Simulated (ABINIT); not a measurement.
# BeSe (F-43m): ε∞ against volume

The cell of BeSe (F-43m) is scaled evenly and the response computed anew at each volume, on one mesh.

Cell: a, b, c = 3.585, 3.585, 3.585 Å (primitive vectors), 2 atoms.

Method: ABINIT 10.8.3, PBE, independent particles, k-mesh 11×11×11, Lorentzian half width 0.04 eV.

Launch of the response step: `optic optic.abi`. The series took 4.7 min in all, its band step included, on 4 threads of Intel(R) Xeon(R) Processor @ 2.70GHz (shared host).

| V/V₀ | V (Å³, primitive cell) | ε∞ |
| --- | --- | --- |
| 0.94 | 30.63 | 6.5278 |
| 0.97 | 31.60 | ? |
| 1.00 | 32.58 | 6.4338 |
| 1.03 | 33.56 | 6.3954 |
| 1.06 | 34.54 | 6.3630 |

For small changes the quantity should be close to linear in ln V.

Working, on the rows shown:

| x = ln(V/V₀) | y = ε∞ |
| --- | --- |
| -0.0618754 | 6.5278 |
| 0 | 6.4338 |
| 0.0295588 | 6.3954 |
| 0.0582689 | 6.363 |

Means: x̄ = 0.0064881, ȳ = 6.43. Σ(x − x̄)(y − ȳ) = -0.01098, Σ(x − x̄)² = 0.007929. Slope = -0.01098 / 0.007929 = -1.385; intercept = ȳ − slope · x̄ = 6.439. The line misses the rows shown by at most 0.0052.

**Question.** Fill in the last column of the withheld row.

**Answer.** At x = -0.030459 the line gives y = 6.4812. The run gave 6.4788, so the interpolation is off by 0.0024, 1.4 % of the range in the table.

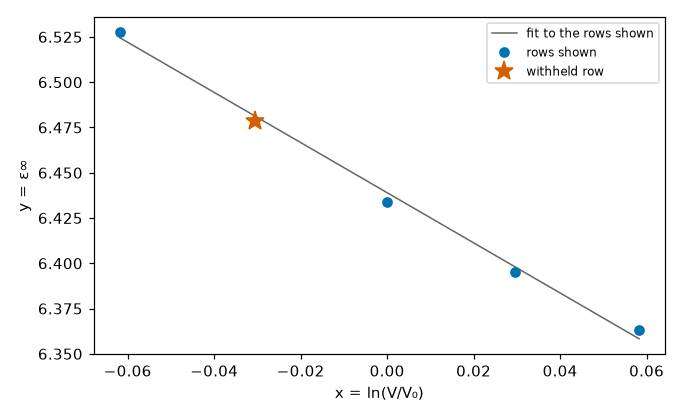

Between the rows on either side of x = 0 the slope is (6.3954 − 6.4788) / (0.029559 − (-0.030459)) = -1.39. So d ln ε∞/d ln V = -0.22 at V₀: ε∞ rises under slight compression. Fixed polarisabilities with Lorentz local fields (Clausius-Mossotti) would give −(ε − 1)(ε + 2)/3ε = -2.37, so the polarisability itself falls as the cell is compressed. The cell comes from an older database entry, whose edges can be off by a per cent or so. Excitons are left out and so are local fields; PBE gaps are as a rule too small. The values come from a sum over the points of one k-mesh and carry its error, which grows as the direct gap shrinks. Spin-orbit coupling is left out.
